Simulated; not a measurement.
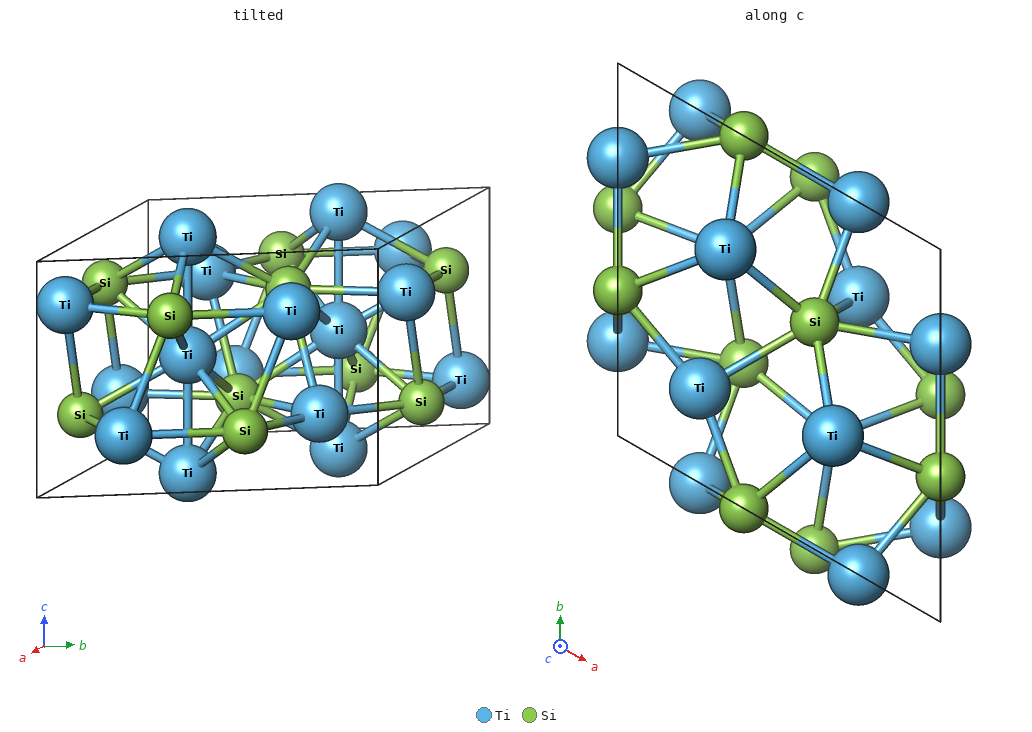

The crystal in a ball-and-stick representation, seen slightly off an axis and along the c axis. The conventional unit cell is outlined; an atom on or near a face, edge or corner is repeated at each equivalent position.

The box has a = 7.611 Å, b = 7.611 Å, c = 5.263 Å, α = 90.00°, β = 90.00°, γ = 120.00°.

> Give the chemical formula.

Ti₅Si₃. The cell holds 10 Ti, 6 Si, counting shared atoms by their share.

> Space group?

P6_3/mcm (No. 193), with Ti on 4d, Ti on 6g and Si on 6g.

> Does the bonding give isolated units, chains, sheets or a framework?

The bonds build a three-dimensional framework.

Provenance: a structure as deposited in the Crystallography Open Database. The cell was then strained or its atoms displaced on purpose. The atoms were relaxed in a fixed cell with DFT, PBE, plane-wave PAW, scalar-relativistic, frozen cores.

At this level of theory the cell isn't at rest (stretched, at -8 GPa), so its distances can differ from those at equilibrium, the more so the softer the solid.

Timing: the run behind this (16 atoms in its input) took 28 s of wall time on 4 threads of Intel Xeon 6975P-C (Granite Rapids), with a peak memory of 1.2 GiB. The host was shared with other jobs. The program was a development build.
